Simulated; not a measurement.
**Band-structure calculation, with input and output: Sr2H3I**

Sr2H3I (C2/m, 6 atoms in the cell), computed with DFT, r2SCAN, plane waves, PAW, no spin polarisation.

The structure derives from a Materials Project entry. The geometry comes from this level: r2SCAN (a point of a series of strains). It belongs to a series of runs on one base structure; here: uniaxial_x strain -3.7%. Figures and captions count atoms from 1; the log counts them from 0 in places.

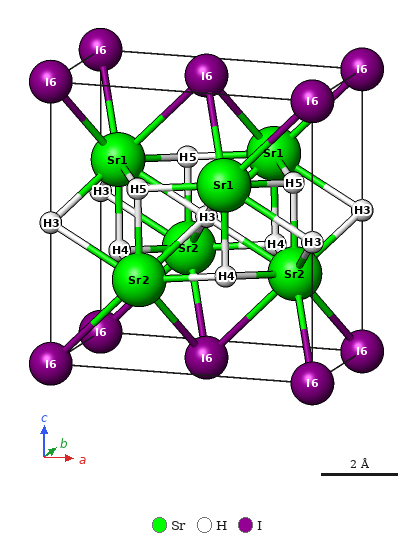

Fig. 1: The input geometry (ball-and-stick view of the cell 2 times as large as that of the calculation, set on its symmetry axes, seen slightly off an axis; atoms are numbered from 1 in the order of the input). An atom can appear more than once, as a periodic image.

Summary:

| quantity | value |
| --- | --- |
| outcome | converged |
| space group (tolerance 0.01 Å) | C2/m (12) |
| electrons treated | 40 |
| free energy | −14692.1443 eV |
| Fermi energy | 7.401 eV |
| gap on the k-point mesh | 2.57 eV |
| pressure | 1.53 GPa |
| largest force (length of the vector) | 0.001 eV/Å |
| hardware | 4 threads of Arm Neoverse V1, 24 GiB of memory available, shared host |
| wall time | 25 s (CPU time 96 s) |
| peak memory | 0.91 GiB |

Spin-orbit coupling is left out, which matters for I.

Input file:
```yaml
crystal:
  lattice:
    - [4.0796031156, 0.0, 0.0]
    - [-2.0398015578, 3.6687849797, 0.0]
    - [0.0, 0.0, 7.6738261686]
  atoms:
    - { symbol: Sr, position: [0.6621146142, 0.3242292285, 0.6786741272] }
    - { symbol: Sr, position: [0.3378853858, 0.6757707715, 0.3213258728] }
    - { symbol: H, position: [0.0, 0.0, 0.5] }
    - { symbol: H, position: [0.6680001633, 0.3360003265, 0.3566673616] }
    - { symbol: H, position: [0.3319998367, 0.6639996735, 0.6433326384] }
    - { symbol: I, position: [0.0, 0.0, 0.0] }
kpoints:
  mp_grid: { grid: [12, 12, 4] }
  band_path:
    path:
      - [0.0, 0.0, 0.0]
      - [0.5, 0.0, 0.0]
      - [0.3333333333, 0.3333333333, 0.0]
      - [0.0, 0.0, 0.5]
      - [0.5, 0.0, 0.5]
      - [0.3333333333, 0.3333333333, 0.5]
      - [0.351562, -0.177083, -0.5]
    npoints: 1
hamiltonian:
  xc: r2scan
scf:
  occupations: { method: fixed }
  n_extra_bands: 5
output:
  forces: true
  stress: true
  eigenvalues: true
  write_density: true
  write_potential: true
  elf: true
  volumetric_format: npy
```

Launch command:
```bash
dft run input.yaml --threads 4 --pin off --max-ram 4608MiB --backend cpu --events-out ev --progress --plain --runs-dir out
```

The program's output:
```
scf.n_extra_bands = 5 over 20 filled bands (N_el = 40.0): the run solves 25 bands
Engine: dft, aarch64-unknown-linux-gnu
Pseudopotentials: kind: paw
Pseudopotential: Sr, paw, valence charge 10, recommended cutoff 500 eV (meta_gga), Sr.paw
Pseudopotential: H, paw, valence charge 1, recommended cutoff 500 eV (meta_gga), H.paw
Pseudopotential: I, paw, valence charge 17, recommended cutoff 500 eV (meta_gga), I.paw
Functional definition: r2SCAN
  parameter k0 = 0.174
  parameter k1 = 0.065
  parameter a1 = 4.9479
  exchange = r2scan_x(k0 = k0, k1 = k1, a1 = a1)
  correlation = r2scan_c
Crystal: 6 atoms, lattice volume = 114.856 Å³
Basis set: ecut = 500 eV, 2909 PW (Γ), exchange–correlation on 120×128×240 points (64 copies of the dense FFT grid, shifted against one another)
Bands: 25, of which v1, the nominal top of the filled ones, is band 20 counted from 1 (19 counted from 0)
Symmetry: 4 space group operations
Space group: C2/m (ITA 12), of the structure as read, at distance tolerance 4.9e-5 Å
k-points: 164 of 576
Non-local potential: Sr, projectors of the file, l = 0: 3, l = 1: 2, l = 2: 2
Non-local potential: H, projectors of the file, l = 0: 2, l = 1: 1
Non-local potential: I, projectors of the file, l = 0: 2, l = 1: 2, l = 2: 2, l = 3: 2
PAW form: soft (Blöchl's): semilocal exchange-correlation on the pseudo side does not see the compensation charge
PAW frozen core: Sr, regenerated for the run's functional (the file was generated under x = pbe(κ = 0.804, μ = 0.2195149727645171), c = pbe(β = 0.06672455060314922))
PAW frozen core: I, regenerated for the run's functional (the file was generated under x = pbe(κ = 0.804, μ = 0.2195149727645171), c = pbe(β = 0.06672455060314922))
PAW one-centre angular grid: Sr, 302 points (default); XC on 160 Gauss nodes
PAW one-centre angular grid: H, 302 points (default); XC on 160 Gauss nodes
PAW one-centre angular grid: I, 590 points (default); XC on 160 Gauss nodes
Initial density: superposition of atomic densities (neutral atoms: chi_scale 0, normalization atom), corrected by the library's trained network
Initial wavefunctions: pseudopotential atomic-orbital guess
Functional: x = r2scan, c = r2scan; τ floored in thin density (d = 2e-4 eV/Å³)
SCF iter   1: F=—  HF=-14692.040684 eV  |F-HF|=—  |Δ(HF+E_count)|=         —  Δρ=4.02e-3  dr2=1.94e-2  dr2_τ=1.55e-2  ethr=1.77e-3  ⟨swp⟩=6.9  Hψ=18632  notcnv=0  defer=428
preconditioner: auto → Resta (q_TF=auto, 2.288 Å⁻¹)  ε∞=3.7  [insulator: Δε(μ)=2.548 eV  Ē_g=7.295 eV  n_scr=22 (ndim 8)  ℏωp=12.0 eV  f_vac=0.000  ε∞_Penn≈3.7]
SCF iter   2: F=—  HF=-14692.145265 eV  |F-HF|=—  |Δ(HF+E_count)|=   1.05e-1  Δρ=2.71e-3  dr2=8.97e-3  dr2_τ=2.69e-4  ethr=4.85e-5  ⟨swp⟩=4.1  Hψ=9337  notcnv=0  defer=492
SCF iter   3: F=—  HF=-14692.143952 eV  |F-HF|=—  |Δ(HF+E_count)|=   1.31e-3  Δρ=9.03e-4  dr2=6.29e-4  dr2_τ=5.59e-5  ethr=2.24e-5  ⟨swp⟩=3.7  Hψ=6795  notcnv=0  defer=491
SCF iter   4: F=—  HF=-14692.144239 eV  |F-HF|=—  |Δ(HF+E_count)|=   2.88e-4  Δρ=2.99e-4  dr2=6.24e-5  dr2_τ=3.62e-6  ethr=1.57e-6  ⟨swp⟩=2.9  Hψ=5985  notcnv=0  defer=491
SCF iter   5: F=—  HF=-14692.144266 eV  |F-HF|=—  |Δ(HF+E_count)|=   2.72e-5  Δρ=6.20e-5  dr2=4.90e-6  dr2_τ=1.61e-7  ethr=1.56e-7  ⟨swp⟩=2.2  Hψ=6013  notcnv=0  defer=491
SCF iter   6: F=—  HF=-14692.144267 eV  |F-HF|=—  |Δ(HF+E_count)|=   5.04e-7  Δρ=9.15e-6  dr2=1.29e-7  dr2_τ=6.93e-9  ethr=1.23e-8  ⟨swp⟩=2.8  Hψ=6942  notcnv=0  defer=491
SCF iter   7: F=-14692.144267 eV  HF=-14692.144267 eV  |F-HF|=2.68e-9  |Δ(HF+E_count)|=   2.19e-8  Δρ=4.08e-6  dr2=2.25e-8  dr2_τ=1.64e-9  ethr=2.50e-10  ⟨swp⟩=23.1  Hψ=45989  notcnv=0
SCF 1 converged in 7 iterations: F = -14692.144267 eV  dr2 = 2.25e-8
  greatest PAW one-centre occupation: 0.999 electrons in one spin orbital (limit 2), on the I atom at site 5 (counted from 0), in its partial waves of l = 2
NSCF: frozen V_eff on 7 k-points
SCF converged after 7 iterations
Free energy (F): -14692.144267 eV
Harris-Foulkes:  -14692.144267 eV  (|F-HF|=2.68e-9)
Internal energy: -14692.144267 eV  (E = F + TS)
E sigma→0 (E₀):  -14692.144267 eV
Fermi energy:    7.401127 eV
--- Per-component energies (eV) ---
  E_band       = -593.428541
  E_kinetic    = 723.152789
  E_local      = -3337.311502  (includes V_loc(G=0)·N_el)
  E_nonlocal   = 316.554917
  E_hartree    = 1362.741275
  E_xc         = -477.679654
  E_vxc        = -535.217398  (∫ρ·V_xc dr)
  E_paw        = -10272.342050  (= ΣΔE_a)
  E_vpaw       = -514.207436  (= ΣTr[D̂ρ^β])
  E_aug_tail   = -0.001291  (compensation charges beyond the density's cutoff)
  E_vtau       = 28.118060  (kinetic-family band-sum trace: ∫τ·v_τ [+ j·A + Jᵃ·Aᵃ] dr)
  E_ewald      = -3007.039730
  E_core_change = -0.219020  (= ΣΔE_core)
  E_smearing   = -0.000000  (= −TS)
  E_closure    = 0.000000  (closes the sum)
  Σ components = -14692.144267   (vs F -14692.144267, Δ=0.00e0)
--- Forces (eV/Å), atoms counted from 1 ---
  atom   1  Sr     0.00000000    -0.00058944     0.00012753
  atom   2  Sr     0.00000000     0.00058944    -0.00012753
  atom   3  H      0.00000000     0.00000000     0.00000000
  atom   4  H      0.00000000    -0.00028867     0.00056461
  atom   5  H      0.00000000     0.00028867    -0.00056461
  atom   6  I      0.00000000     0.00000000     0.00000000
  max |Σ_I F_I| component: 0.00e0 eV/Å
--- Stress (GPa, compression-positive) ---
        2.949406       0.000000       0.000000
        0.000000       0.991095      -0.405824
        0.000000      -0.405824       0.636419
  P = ⅓ Tr σ = 1.5256 GPa (15.256 kbar)
--- Band table (eV; the first three rows and the last of 164) ---
  k-point 0: bands = ["-39.2217", "-39.2161", "-39.2144", "-39.1822", "-39.1816", "-28.7978", "-28.7416", "-10.5461", "-10.1171", "-10.1148", "-10.0877", "-10.0223", "-10.0119", "-6.6413", "2.2753", "2.5318", "4.7843", "4.9950", "5.1263", "7.3138", "10.7464", "10.8051", "10.8930", "11.0398", "11.1332"]
  k-point 1: bands = ["-39.2217", "-39.2161", "-39.2144", "-39.1822", "-39.1816", "-28.7976", "-28.7418", "-10.5192", "-10.1496", "-10.1171", "-10.0880", "-10.0222", "-10.0115", "-6.6244", "1.7583", "3.2493", "4.6140", "4.9731", "5.1191", "7.3551", "10.5776", "10.8849", "10.9368", "11.1730", "11.3619"]
  k-point 2: bands = ["-39.2217", "-39.2161", "-39.2144", "-39.1822", "-39.1816", "-28.7974", "-28.7419", "-10.4864", "-10.1902", "-10.1172", "-10.0884", "-10.0221", "-10.0112", "-6.6076", "1.5249", "3.9275", "4.1893", "4.9611", "5.1119", "7.4011", "10.4738", "10.8587", "10.9060", "11.4506", "11.6872"]
  k-point 163: bands = ["-39.2213", "-39.2162", "-39.2147", "-39.1815", "-39.1812", "-28.7614", "-28.7423", "-10.4461", "-10.4108", "-10.2764", "-10.1289", "-10.1184", "-10.0792", "-6.2257", "2.8225", "3.3469", "3.7681", "4.1990", "4.6249", "4.9448", "10.3033", "11.1599", "11.1862", "11.8819", "12.8424"]
```

File rho_z.tsv:
```
# z_ang	rho[e/angstrom^3]
# format = dft-planar-average/11
# lattice	4.079603116	0.000000000	0.000000000
# lattice	-2.039801558	3.668784980	0.000000000
# lattice	0.000000000	0.000000000	7.673826169
# sites	6
# site	38	2.039801558	1.189527324	5.208027277
# site	38	-0.000000000	2.479257656	2.465798891
# site	1	0.000000000	0.000000000	3.836913084
# site	1	2.039801558	1.232712951	2.737003333
# site	1	0.000000000	2.436072029	4.936822836
# site	53	0.000000000	0.000000000	0.000000000
0.000000	1.103248e0
0.127897	1.039548e0
0.255794	8.667883e-1
0.383691	6.386396e-1
0.511588	4.285036e-1
0.639486	2.904531e-1
0.767383	2.192466e-1
0.895280	1.750432e-1
1.023177	1.398663e-1
1.151074	1.148147e-1
1.278971	1.013958e-1
1.406868	1.023008e-1
1.534765	1.213114e-1
1.662662	1.622818e-1
1.790559	2.252558e-1
1.918457	3.020009e-1
2.046354	3.765282e-1
2.174251	4.336944e-1
2.302148	4.699421e-1
2.430045	4.928059e-1
2.557942	5.083832e-1
2.685839	5.085688e-1
2.813736	4.767565e-1
2.941633	4.107398e-1
3.069530	3.281347e-1
3.197428	2.507690e-1
3.325325	1.931449e-1
3.453222	1.591459e-1
3.581119	1.448853e-1
3.709016	1.431453e-1
3.836913	1.443692e-1
3.964810	1.431453e-1
4.092707	1.448853e-1
4.220604	1.591459e-1
4.348501	1.931449e-1
4.476399	2.507690e-1
4.604296	3.281347e-1
4.732193	4.107398e-1
4.860090	4.767565e-1
4.987987	5.085688e-1
5.115884	5.083832e-1
5.243781	4.928059e-1
5.371678	4.699421e-1
5.499575	4.336944e-1
5.627473	3.765282e-1
5.755370	3.020009e-1
5.883267	2.252558e-1
6.011164	1.622818e-1
6.139061	1.213114e-1
6.266958	1.023008e-1
6.394855	1.013958e-1
6.522752	1.148147e-1
6.650649	1.398663e-1
6.778546	1.750432e-1
6.906444	2.192466e-1
7.034341	2.904531e-1
7.162238	4.285036e-1
7.290135	6.386396e-1
7.418032	8.667883e-1
7.545929	1.039548e0
```

File v_z.tsv:
```
# z_ang	v_es[eV]	v_tot[eV]
# format = dft-planar-average/11
# xc	r2scan
# density_cutoff_ev	2000
# datasets	Sr=:simpson_from_first_knot:soft:shift=0	H=:simpson_from_first_knot:soft	I=:simpson_from_first_knot:soft:shift=0
# lattice	4.079603116	0.000000000	0.000000000
# lattice	-2.039801558	3.668784980	0.000000000
# lattice	0.000000000	0.000000000	7.673826169
# sites	6
# site	38	2.039801558	1.189527324	5.208027277
# site	38	-0.000000000	2.479257656	2.465798891
# site	1	0.000000000	0.000000000	3.836913084
# site	1	2.039801558	1.232712951	2.737003333
# site	1	0.000000000	2.436072029	4.936822836
# site	53	0.000000000	0.000000000	0.000000000
0.000000	5.740962e0	-5.138530e0
0.127897	5.624289e0	-5.213200e0
0.255794	5.351250e0	-5.322436e0
0.383691	5.094090e0	-5.336712e0
0.511588	5.043519e0	-5.010869e0
0.639486	5.315683e0	-4.232250e0
0.767383	5.920938e0	-3.102759e0
0.895280	6.711673e0	-1.746428e0
1.023177	7.415717e0	-5.465338e-1
1.151074	7.769190e0	2.892023e-1
1.278971	7.713647e0	6.149645e-1
1.406868	7.338082e0	3.119770e-1
1.534765	6.689589e0	-5.071522e-1
1.662662	5.627050e0	-1.970323e0
1.790559	3.951364e0	-4.264017e0
1.918457	1.612808e0	-7.430773e0
2.046354	-1.127495e0	-1.096863e1
2.174251	-3.800690e0	-1.425168e1
2.302148	-5.882814e0	-1.686042e1
2.430045	-7.137507e0	-1.852513e1
2.557942	-7.248156e0	-1.877496e1
2.685839	-6.023858e0	-1.747736e1
2.813736	-3.541469e0	-1.484755e1
2.941633	-3.381323e-1	-1.125932e1
3.069530	2.793795e0	-7.545004e0
3.197428	5.163125e0	-4.533121e0
3.325325	6.596743e0	-2.477621e0
3.453222	7.324705e0	-1.166684e0
3.581119	7.451575e0	-5.916168e-1
3.709016	7.346934e0	-6.246808e-1
3.836913	7.243828e0	-7.989084e-1
3.964810	7.346934e0	-6.246808e-1
4.092707	7.451575e0	-5.916168e-1
4.220604	7.324705e0	-1.166684e0
4.348501	6.596743e0	-2.477621e0
4.476399	5.163125e0	-4.533121e0
4.604296	2.793795e0	-7.545004e0
4.732193	-3.381323e-1	-1.125932e1
4.860090	-3.541469e0	-1.484755e1
4.987987	-6.023858e0	-1.747736e1
5.115884	-7.248156e0	-1.877496e1
5.243781	-7.137507e0	-1.852513e1
5.371678	-5.882814e0	-1.686042e1
5.499575	-3.800690e0	-1.425168e1
5.627473	-1.127495e0	-1.096863e1
5.755370	1.612808e0	-7.430773e0
5.883267	3.951364e0	-4.264017e0
6.011164	5.627050e0	-1.970323e0
6.139061	6.689589e0	-5.071522e-1
6.266958	7.338082e0	3.119770e-1
6.394855	7.713647e0	6.149645e-1
6.522752	7.769190e0	2.892023e-1
6.650649	7.415717e0	-5.465338e-1
6.778546	6.711673e0	-1.746428e0
6.906444	5.920938e0	-3.102759e0
7.034341	5.315683e0	-4.232250e0
7.162238	5.043519e0	-5.010869e0
7.290135	5.094090e0	-5.336712e0
7.418032	5.351250e0	-5.322436e0
7.545929	5.624289e0	-5.213200e0
```

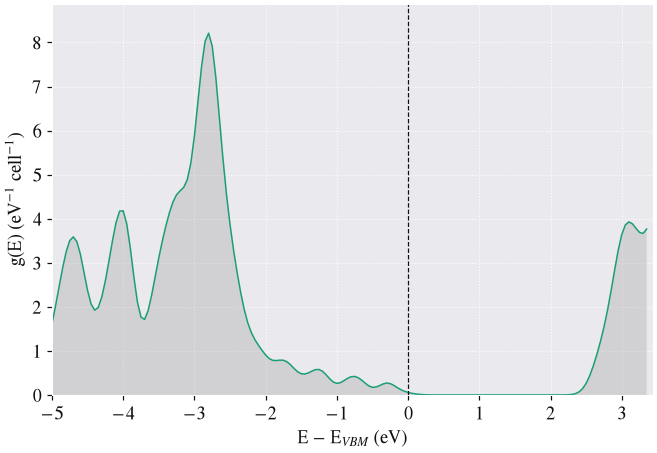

Fig. 2: Density of states (the curve is built from the levels of the k mesh with Gaussians 0.3 eV wide, which also blur the band edges), with energies from the valence-band top. There is a gap of 2.57 eV on the k-point mesh. Small ripples come from the finite k-point mesh.

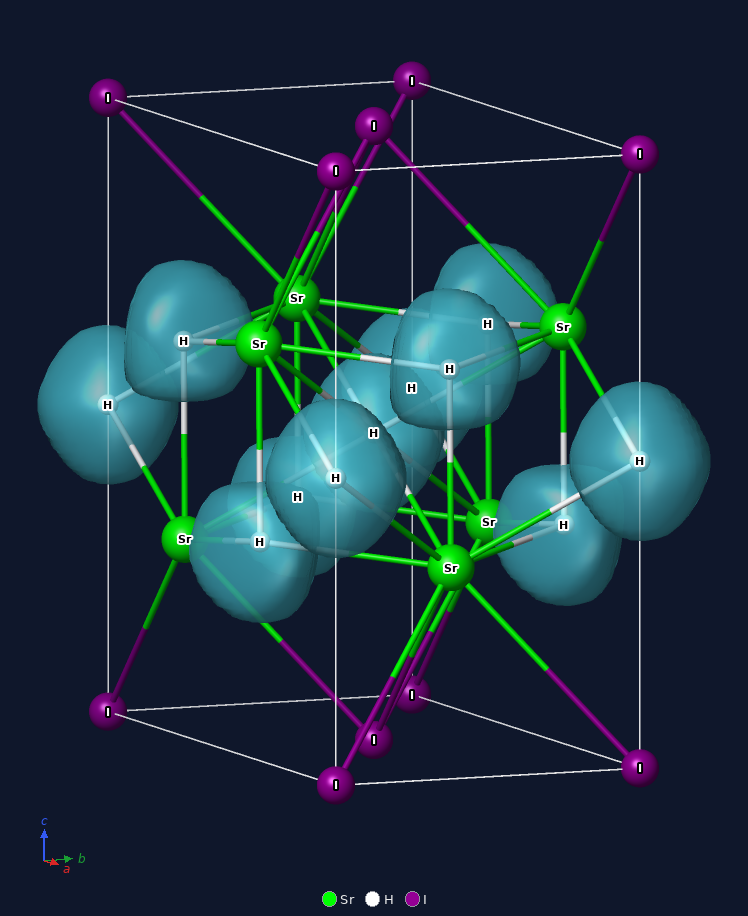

Fig. 3: Isosurface of the ELF at 0.85 (cyan), seen slightly off an axis. Core shells and regions of very low density are left out. Sticks mark near contacts. The outline is the cell set on symmetry axes. Along the contacts the grid gives the following. Sr–H (2.41 Å): the ELF climbs to about 1 towards the hydrogen, as it does in any bond to H. Sr–I (3.41 Å): the ELF peaks at about 0.80 in the valence shell of I, 1.3 Å from its nucleus, and drops to about 0.05 between the two atoms, which marks a closed-shell, largely ionic contact. The fields are those of the smooth PAW valence density.

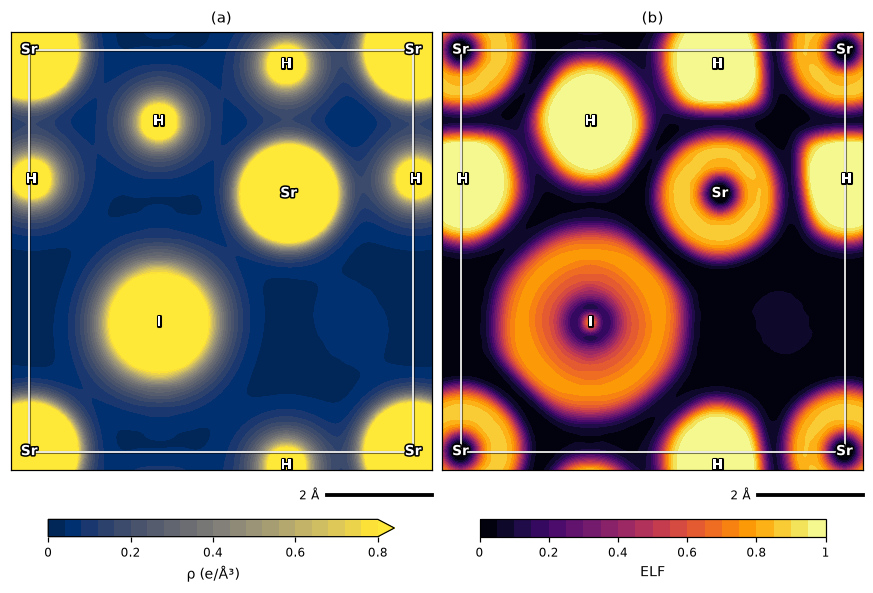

Fig. 4: (a) valence charge density (pseudo); (b) ELF on the (010) plane of the conventional cell. The section cuts through Sr, H and I sites. Sr–H (2.47 Å): ρ at the midpoint is about 0.21 e/Å³, with its minimum of 0.16 e/Å³ about 1.4 Å from Sr; the ELF climbs to about 1 towards the hydrogen. Sr–I (3.50 Å): ρ is about 0.1 e/Å³ halfway, with its minimum of 0.08 e/Å³ about 1.6 Å from Sr; the ELF peaks at about 0.80 in the valence shell of I, 1.3 Å from its nucleus, and drops to about 0.05 between the two atoms (two separate closed shells). Away from the nuclei the density in this plane falls to 0.02 e/Å³ at its lowest. The strong features right at Sr lie inside the PAW spheres (semicore, d or f shells) and say nothing about bonding.
